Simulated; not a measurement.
# Collinear magnetic orders of EuZn2As2

Wanted: the moments of EuZn2As2 and the energy of each order that was tried.

Calculated with an electronic-structure code; LDA with U = 6 eV on Eu f; plane-wave spin-polarised DFT, collinear, default PAW files, self-consistent single point.

The experiments to compare with:

“Canted antiferromagnetic order in EuZn2As2 single crystals” (2022, pmc:9427830) reports for EuZn2As2, trigonal, by VSM magnetization (single crystal from Sn flux, 2 K): moment (saturation moment per Eu) 7 μB [field-saturated moment, given as a rounded value matching the Eu2+ expectation].

## Step 1: The structure

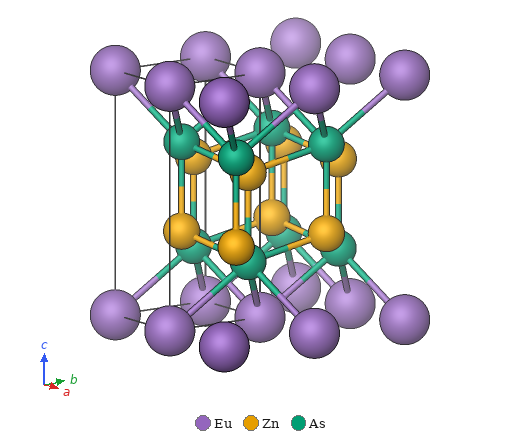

Start, viewed slightly off an axis; europium purple, zinc orange, arsenic teal. 2×2×1 cells are drawn. Bonds to atoms that aren't drawn are left out. Some periodic images of atoms are drawn too.

## Step 2: Start 1: ferro +

The density is converged from the given moments; the state reached depends on that start.

All moments start parallel, the simplest order.

Input file input.yaml:

```yaml
crystal:
  lattice:
    - [4.2070070711, 0.0, 0.0]
    - [-2.1035035355, 3.6433749974, 0.0]
    - [0.0, 0.0, 7.0875974526]
  atoms:
    - { symbol: Eu, position: [0.0, 0.0, 0.0], spin: 7.0 }
    - { symbol: Zn, position: [0.66666667, 0.33333333, 0.36750673] }
    - { symbol: Zn, position: [0.33333333, 0.66666667, 0.63249327] }
    - { symbol: As, position: [0.66666667, 0.33333333, 0.73305313] }
    - { symbol: As, position: [0.33333333, 0.66666667, 0.26694687] }
magnetization:
  spin_polarized: true
kpoints:
  mp_grid: { grid: [10, 10, 6] }
hamiltonian:
  xc: lda
  hubbard: { sites: [{ species: Eu, l: f, u_eff: 6.0 }] }
scf:
  occupations: { method: fermi_dirac, width: 0.15 }
  lower_state_search: "off"
checkpoint:
  write: ground.run
  compress: false
  write_wavefunctions: false
  write_every: 100000
```

On the command line:

```sh
> dft run input.yaml --threads 4 --pin off --max-ram 8192MiB --backend cpu --events-out ev --progress --plain --runs-dir out
```

Numbers of over 12 decimals in the logs are rounded to 6 here.

What it wrote:

```text
Eu: projections on atomic orbitals take those of the free atom [Kr 4d10] 4f7 5s2 5p6 5d0 6s2, of charge +0.00 (hamiltonian.pseudopotentials.projection_atoms); the dataset's partial waves leave at most 1.0e-3 of an orbital's norm unspanned inside its sphere
Zn: projections on atomic orbitals take those of the free atom [Ar] 3d10 4s2, of charge +0.00 (hamiltonian.pseudopotentials.projection_atoms); the dataset's partial waves leave at most 6.8e-7 of an orbital's norm unspanned inside its sphere
As: projections on atomic orbitals take those of the free atom [Ar] 3d10 4s2 4p3, of charge +0.00 (hamiltonian.pseudopotentials.projection_atoms); the dataset's partial waves leave at most 1.7e-6 of an orbital's norm unspanned inside its sphere
band count auto-derived: 48, from the close of a first SCF at 47 (N_el = 71.0; filled up to band 36; 47 by the electrons, moments and atoms)
Engine: dft, aarch64-unknown-linux-gnu
Pseudopotentials: kind: paw
Pseudopotential: Eu, paw, valence charge 17, recommended cutoff 420 eV (normal), Eu.paw
Pseudopotential: Zn, paw, valence charge 12, recommended cutoff 420 eV (normal), Zn.paw
Pseudopotential: As, paw, valence charge 15, recommended cutoff 420 eV (normal), As.paw
Functional definition: SPW92
  exchange = slater_x
  correlation = pw_c
Crystal: 5 atoms, lattice volume = 108.637 Å³
Basis set: ecut = 420 eV, 2081 PW (Γ)
Bands: 47, of which v1, the nominal top of the filled ones, is band 36 counted from 1 (35 counted from 0)
Symmetry: 12 space group operations
Space group: P-3m1 (ITA 164), of the structure as read, at distance tolerance 4.8e-5 Å
Magnetic group: BNS 164.85 (UNI 1315), of the structure as read, at distance tolerance 4.8e-5 Å
k-points: 72 of 600
Non-local potential: Eu, projectors of the file, l = 0: 3, l = 1: 2, l = 2: 2, l = 3: 3
Non-local potential: Zn, projectors of the file, l = 0: 2, l = 1: 2, l = 2: 3, l = 3: 1
Non-local potential: As, projectors of the file, l = 0: 2, l = 1: 2, l = 2: 3, l = 3: 1
PAW form: soft (Blöchl's): semilocal exchange-correlation on the pseudo side does not see the compensation charge
PAW frozen core: Eu, regenerated for the run's functional, and the local potential with it (the file was generated under x = pbe(κ = 0.804, μ = 0.219515), c = pbe(β = 0.066725))
PAW frozen core: Zn, regenerated for the run's functional, and the local potential with it (the file was generated under x = pbe(κ = 0.804, μ = 0.219515), c = pbe(β = 0.066725))
PAW frozen core: As, regenerated for the run's functional, and the local potential with it (the file was generated under x = pbe(κ = 0.804, μ = 0.219515), c = pbe(β = 0.066725))
PAW one-centre angular grid: Eu, 590 points (default); XC on 64 Gauss nodes
PAW one-centre angular grid: Zn, 590 points (default); XC on 64 Gauss nodes
PAW one-centre angular grid: As, 590 points (default); XC on 64 Gauss nodes
Initial density: superposition of atomic densities (chi_scale 0.1, normalization cell)
Starting moments: Σ|m| = 7 μB on 1 of 5 sites
Initial wavefunctions: pseudopotential atomic-orbital guess
Functional: x = slater, c = lda
SCF iter   1: F=—  HF=-24608.406659 eV  |F-HF|=—  |Δ(HF+E_count)|=         —  Δρ=1.99e-1 (↑1.99e-1 ↓1.49e-1)  dr2=8.21e0  dr2_m=2.97e1  M=7.033 μB ∫|m|=7.531 μB  β_m=1.00  ethr=3.10e-3  ⟨swp⟩=6.0  Hψ=26527  notcnv=0
preconditioner: auto → Kerker (q_TF=auto, 2.542 Å⁻¹)  [metal: Δε(μ)=0.133 eV  Ē_g=10.389 eV  σ=0.150 eV  W_gap=0.21  n_scr=34 (ndim 8)  ℏωp=24.9 eV  f_vac=0.010  D(μ)=0.29/eV (n_scr^D=0)]
spin=Collinear: Kerker preconditioning applied to the charge; magnetization (m = ρ↑ − ρ↓) channel mixes plain (no charge-response kernel on spin).
SCF iter   2: F=—  HF=-24600.752975 eV  |F-HF|=—  |Δ(HF+E_count)|=    7.65e0  Δρ=3.79e-2 (↑3.79e-2 ↓1.81e-2)  dr2=3.32e0  dr2_m=5.52e-1  M=7.006 μB ∫|m|=7.328 μB  β_m=1.00  ethr=3.10e-3  ⟨swp⟩=3.5  Hψ=18972  notcnv=0  defer=13
SCF iter   3: F=—  HF=-24603.187613 eV  |F-HF|=—  |Δ(HF+E_count)|=    2.43e0  Δρ=9.01e-3 (↑9.01e-3 ↓7.38e-3)  dr2=9.30e-1  dr2_m=4.67e-3  M=7.001 μB ∫|m|=7.236 μB  β_m=1.00  ethr=3.10e-3  ⟨swp⟩=3.3  Hψ=13275  notcnv=0  defer=372
SCF iter   4: F=—  HF=-24605.374806 eV  |F-HF|=—  |Δ(HF+E_count)|=    2.19e0  Δρ=7.11e-3 (↑7.11e-3 ↓3.13e-3)  dr2=9.56e-2  dr2_m=1.10e-2  M=6.996 μB ∫|m|=7.199 μB  β_m=0.30  ethr=1.31e-3  ⟨swp⟩=3.8  Hψ=14518  notcnv=0  defer=379
SCF iter   5: F=—  HF=-24607.528258 eV  |F-HF|=—  |Δ(HF+E_count)|=    2.15e0  Δρ=4.10e-3 (↑2.03e-3 ↓4.10e-3)  dr2=5.39e-2  dr2_m=3.49e-3  M=6.998 μB ∫|m|=7.192 μB  β_m=1.00  ethr=1.35e-4  ⟨swp⟩=2.5  Hψ=13059  notcnv=0  defer=362
SCF iter   6: F=—  HF=-24608.151011 eV  |F-HF|=—  |Δ(HF+E_count)|=   6.23e-1  Δρ=2.36e-3 (↑2.36e-3 ↓1.97e-3)  dr2=2.46e-2  dr2_m=1.64e-3  M=6.996 μB ∫|m|=7.177 μB  β_m=1.00  ethr=7.59e-5  ⟨swp⟩=2.5  Hψ=13080  notcnv=0  defer=362
SCF iter   7: F=—  HF=-24608.404849 eV  |F-HF|=—  |Δ(HF+E_count)|=   2.54e-1  Δρ=2.76e-3 (↑2.76e-3 ↓8.91e-4)  dr2=8.49e-3  dr2_m=2.17e-3  M=6.994 μB ∫|m|=7.166 μB  β_m=0.30  ethr=3.47e-5  ⟨swp⟩=2.4  Hψ=13019  notcnv=0  defer=365
SCF iter   8: F=—  HF=-24608.505652 eV  |F-HF|=—  |Δ(HF+E_count)|=   1.01e-1  Δρ=1.16e-3 (↑1.16e-3 ↓1.09e-3)  dr2=2.81e-3  dr2_m=2.93e-4  M=6.996 μB ∫|m|=7.171 μB  β_m=1.00  ethr=1.20e-5  ⟨swp⟩=2.2  Hψ=11697  notcnv=0  defer=361
SCF iter   9: F=—  HF=-24608.558777 eV  |F-HF|=—  |Δ(HF+E_count)|=   5.31e-2  Δρ=5.84e-4 (↑5.53e-4 ↓5.84e-4)  dr2=6.67e-4  dr2_m=1.02e-4  M=6.995 μB ∫|m|=7.168 μB  β_m=1.00  ethr=3.96e-6  ⟨swp⟩=2.2  Hψ=13016  notcnv=0  defer=361
SCF iter  10: F=—  HF=-24608.582281 eV  |F-HF|=—  |Δ(HF+E_count)|=   2.35e-2  Δρ=3.61e-4 (↑3.61e-4 ↓2.40e-4)  dr2=2.73e-4  dr2_m=3.03e-5  M=6.995 μB ∫|m|=7.168 μB  β_m=0.30  ethr=9.39e-7  ⟨swp⟩=2.2  Hψ=11589  notcnv=0  defer=357
[...]
spin-set hold released at iteration 11 (settled: charge residual and site-moment steps within their bounds): the magnetisation degrees of freedom join the quasi-Newton model from the next iteration; the mixer history was flushed
[...]
SCF iter  13: F=—  HF=-24608.604268 eV  |F-HF|=—  |Δ(HF+E_count)|=   5.78e-3  Δρ=4.70e-4 (↑4.70e-4 ↓7.76e-5)  dr2=1.43e-4  dr2_m=7.26e-5  M=6.995 μB ∫|m|=7.166 μB  β_m=0.53  ethr=2.25e-8  ⟨swp⟩=3.0  Hψ=16876  notcnv=0  defer=357
SCF iter  14: F=—  HF=-24608.604190 eV  |F-HF|=—  |Δ(HF+E_count)|=   7.80e-5  Δρ=1.06e-4 (↑1.06e-4 ↓7.14e-5)  dr2=3.23e-6  dr2_m=7.48e-6  M=6.995 μB ∫|m|=7.167 μB  β_m=0.76  ethr=2.25e-8  ⟨swp⟩=2.5  Hψ=12088  notcnv=0  defer=357
SCF iter  15: F=—  HF=-24608.604193 eV  |F-HF|=—  |Δ(HF+E_count)|=   3.88e-6  Δρ=3.89e-5 (↑3.89e-5 ↓1.60e-5)  dr2=1.47e-6  dr2_m=6.15e-7  M=6.995 μB ∫|m|=7.167 μB  β_m=0.88  ethr=4.55e-9  ⟨swp⟩=2.0  Hψ=9300  notcnv=0  defer=357
SCF iter  16: F=—  HF=-24608.604193 eV  |F-HF|=—  |Δ(HF+E_count)|=   3.37e-8  Δρ=8.03e-6 (↑8.03e-6 ↓7.64e-6)  dr2=3.16e-7  dr2_m=2.80e-9  M=6.995 μB ∫|m|=7.167 μB  β_m=0.74  ethr=2.07e-9  ⟨swp⟩=2.0  Hψ=11458  notcnv=0  defer=357
SCF iter  17: F=—  HF=-24608.604193 eV  |F-HF|=—  |Δ(HF+E_count)|=   1.39e-7  Δρ=3.82e-6 (↑3.82e-6 ↓3.67e-6)  dr2=1.56e-7  dr2_m=1.54e-9  M=6.995 μB ∫|m|=7.167 μB  β_m=0.87  ethr=4.46e-10  ⟨swp⟩=2.5  Hψ=12107  notcnv=0  defer=357
SCF iter  18: F=-24608.604193 eV  HF=-24608.604193 eV  |F-HF|=1.23e-7  |Δ(HF+E_count)|=   1.83e-8  Δρ=4.13e-6 (↑4.13e-6 ↓4.11e-6)  dr2=8.23e-8  dr2_m=6.66e-11  M=6.995 μB ∫|m|=7.167 μB  ethr=1.41e-10  ⟨swp⟩=8.7  Hψ=25111  notcnv=0
SCF 1, on 47 bands, converged in 18 iterations: F = -24608.604193 eV; the run's SCF on all bands comes behind
  greatest PAW one-centre occupation: 1.000 electrons in one spin orbital (limit 2), on the Eu atom at site 0 (counted from 0), in its partial waves of l = 0
The result of the SCF on 47 bands, without forces or a stress, told ahead of the SCF on all bands, whose result is the run's:
SCF converged after 18 iterations
Magnetization: 6.9955 μB (38.9977 up, 32.0023 down)
Absolute magnetization: 7.1657 μB (∫|ρ↑−ρ↓|, with the PAW one-centre terms)
Spin contamination: 0.0288 ħ² per cell (⟨S²⟩ above its minimum at these occupations)
Per-site moments (μB) at R_I (Å): [(6.879437, 1.270028), (-0.00557303, 1.044172), (-0.00557303, 1.044172), (-0.023815, 1.044172), (-0.023815, 1.044172)]
Free energy (F): -24608.604193 eV
Harris-Foulkes:  -24608.604193 eV  (|F-HF|=1.23e-7)
Internal energy: -24608.583807 eV  (E = F + TS)
E sigma→0 (E₀):  -24608.594000 eV
Entropy (-TS):   -0.020386 eV (-4.077 meV/atom)
Fermi energy:    10.287991 eV
--- Per-component energies (eV) ---
  E_band       = -409.393826
  E_kinetic    = 823.527587
  E_local      = -8810.724599  (includes V_loc(G=0)·N_el)
  E_nonlocal   = 387.040939
  E_hartree    = 4127.101142
  E_xc         = -605.264534
  E_vxc        = -469.570414  (∫ρ·V_xc dr)
  E_hubbard    = 0.138282  (on-site DFT+U / exact-exchange correction)
  E_vhub       = -20.669140  (the Hubbard potential's part of the band-sum identity)
  E_paw        = -13211.454522  (= ΣΔE_a)
  E_vpaw       = -573.215678  (= ΣTr[D̂ρ^β])
  E_aug_tail   = -0.000642  (compensation charges beyond the density's cutoff)
  E_ewald      = -7327.347093
  E_core_change = 8.399631  (= ΣΔE_core)
  E_smearing   = -0.020386  (= −TS)
  E_closure    = 0.000000  (closes the sum)
  Σ components = -24608.604193   (vs F -24608.604193, Δ=0.00e0)
--- Band table (eV; the first three rows and the last of 144) ---
  k-point 0 ↑: bands = [... 32 lower, 8.2145, 8.2988, 8.5633, 8.5633, 10.2132, 10.3685, 10.3685, 10.5871, ... 7 higher]
  k-point 1 ↑: bands = [... 32 lower, 8.2151, 8.2987, 8.6581, 8.6581, 9.4955, 10.1803, 10.1803, 10.3649, ... 7 higher]
  k-point 2 ↑: bands = [... 32 lower, 8.2168, 8.2987, 8.6604, 8.8918, 8.8918, 9.7944, 9.7944, 10.2729, ... 7 higher]
  k-point 71 ↓: bands = [... 32 lower, 12.1392, 12.2673, 14.2416, 14.5653, 14.6112, 15.0608, 15.8096, 16.3243, ... 7 higher]
Bands: 48, of which v1, the nominal top of the filled ones, is band 36 counted from 1 (35 counted from 0)
Initial density: handed on by an earlier stage of this run
Starting moments: Σ|m| = 7 μB on 1 of 5 sites; this step starts from the density that it was given
iter 1 solved again at ethr=2.20e-7 eV; its pass at ethr=3.10e-3 eV (dr2=1.56e-4 eV) is discarded
SCF iter   1: F=—  HF=-24608.604194 eV  |F-HF|=—  |Δ(HF+E_count)|=         —  Δρ=4.13e-6 (↑4.09e-6 ↓4.13e-6)  dr2=8.48e-8  dr2_m=9.51e-11  M=6.995 μB ∫|m|=7.167 μB  β_m=0.30  ethr=2.20e-7  ⟨swp⟩=3.4  Hψ=46736  notcnv=0
eigensolver tolerance schedule: the retry pair's looser diagonalisation over-reported the residual by 1838.55 of it (diagonalisation noise at 0.15 of the residual, at the tolerance the schedule requests for it); recorded, not acted on — ethr = c·dr2/N_el stays at c = 1.0e-1
preconditioner: auto → Kerker (q_TF=auto, 2.542 Å⁻¹)  [metal: Δε(μ)=0.003 eV  Ē_g=12.123 eV  σ=0.150 eV  W_gap=0.00  n_scr=34 (ndim 8)  ℏωp=24.9 eV  f_vac=0.027  D(μ)=0.23/eV (n_scr^D=0)]
spin=Collinear: Kerker preconditioning applied to the charge; magnetization (m = ρ↑ − ρ↓) channel mixes plain (no charge-response kernel on spin).
SCF iter   2: F=—  HF=-24608.604193 eV  |F-HF|=—  |Δ(HF+E_count)|=   2.32e-7  Δρ=1.48e-6 (↑1.46e-6 ↓1.48e-6)  dr2=3.68e-8  dr2_m=1.01e-11  M=6.995 μB ∫|m|=7.167 μB  β_m=0.35  ethr=1.19e-10  ⟨swp⟩=7.8  Hψ=27140  notcnv=0
SCF iter   3: F=-24608.604193 eV  HF=-24608.604193 eV  |F-HF|=1.31e-8  |Δ(HF+E_count)|=   2.64e-9  Δρ=1.12e-6 (↑1.10e-6 ↓1.12e-6)  dr2=2.52e-8  dr2_m=4.54e-12  M=6.995 μB ∫|m|=7.167 μB  ethr=5.18e-11  ⟨swp⟩=1.7  Hψ=15601  notcnv=0
SCF 2 converged in 3 iterations: F = -24608.604193 eV  dr2 = 2.52e-8
SCF converged after 21 iterations (18 of them on 47 bands)
Magnetization: 6.9955 μB (38.9977 up, 32.0023 down)
Absolute magnetization: 7.1657 μB (∫|ρ↑−ρ↓|, with the PAW one-centre terms)
Spin contamination: 0.0288 ħ² per cell (⟨S²⟩ above its minimum at these occupations)
Per-site moments (μB) at R_I (Å): [(6.879437, 1.270028), (-0.00557292, 1.044172), (-0.00557292, 1.044172), (-0.023815, 1.044172), (-0.023815, 1.044172)]
Free energy (F): -24608.604193 eV
Harris-Foulkes:  -24608.604193 eV  (|F-HF|=1.31e-8)
Internal energy: -24608.583808 eV  (E = F + TS)
E sigma→0 (E₀):  -24608.594000 eV
Entropy (-TS):   -0.020386 eV (-4.077 meV/atom)
Fermi energy:    10.287963 eV
--- Per-component energies (eV) ---
  E_band       = -409.403426
  E_kinetic    = 823.526339
  E_local      = -8810.739381  (includes V_loc(G=0)·N_el)
  E_nonlocal   = 387.040529
  E_hartree    = 4127.113641
  E_xc         = -605.264016
  E_vxc        = -469.569713  (∫ρ·V_xc dr)
  E_hubbard    = 0.138282  (on-site DFT+U / exact-exchange correction)
  E_vhub       = -20.669139  (the Hubbard potential's part of the band-sum identity)
  E_paw        = -13211.451097  (= ΣΔE_a)
  E_vpaw       = -573.218374  (= ΣTr[D̂ρ^β])
  E_aug_tail   = -0.000642  (compensation charges beyond the density's cutoff)
  E_ewald      = -7327.347093
  E_core_change = 8.399631  (= ΣΔE_core)
  E_smearing   = -0.020386  (= −TS)
  E_closure    = -0.000000  (closes the sum)
  Σ components = -24608.604193   (vs F -24608.604193, Δ=0.00e0)
--- Band table (eV; the first three rows and the last of 144) ---
  k-point 0 ↑: bands = [... 32 lower, 8.2145, 8.2987, 8.5633, 8.5633, 10.2132, 10.3685, 10.3685, 10.5870, ... 8 higher]
  k-point 1 ↑: bands = [... 32 lower, 8.2151, 8.2987, 8.6581, 8.6581, 9.4954, 10.1802, 10.1802, 10.3649, ... 8 higher]
  k-point 2 ↑: bands = [... 32 lower, 8.2168, 8.2987, 8.6604, 8.8917, 8.8917, 9.7943, 9.7943, 10.2729, ... 8 higher]
  k-point 71 ↓: bands = [... 32 lower, 12.1392, 12.2673, 14.2415, 14.5653, 14.6112, 15.0608, 15.8096, 16.3243, ... 8 higher]
Occupation matrices written to <dir>
```

The job ended after 27 s (4 threads of Arm Neoverse V2, shared host; peak memory 0.94 GiB).

Reading the cycles: dr2 is the Hartree energy of the density residual (eV), the measure of convergence; HF is the Harris–Foulkes estimate of the energy, which meets the free energy F at convergence.

Site moment by atom:

| atom | site moment (μB) |
| --- | --- |
| Eu1 | 6.88 |
| Zn2 | -0.01 |
| Zn3 | -0.01 |
| As4 | -0.02 |
| As5 | -0.02 |

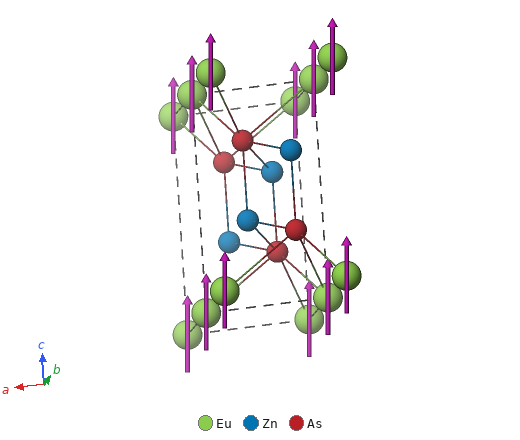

Site moment as arrows, the longest 6.88 μB. Up and down stand for the sign. Arrows give size and sign along the axis of quantisation, drawn up and down the page. Bonds to atoms that aren't drawn are left out. 1×2×1 cells are drawn. Some periodic images of atoms are drawn too.

The run ends ferromagnetic, with moments up to 6.88 μB.

[end of part 1 of 2]

[Logs and program files are shortened in this print: banners, set-up blocks, solver, clock and traceback lines can be left out without a mark of their own.]

[Logs are printed without paths, hosts, clocks, repeated set-up lines and the standing remarks that a program may print on its own settings, such as how far it seeks lower states.]

[Hosts, paths, dates, database ids (printed as entryN), source tags and the programs' standing remarks are cut or masked in the printed files.]

[Where a cell is said to come from a database of computed structures, the database is the Materials Project.]
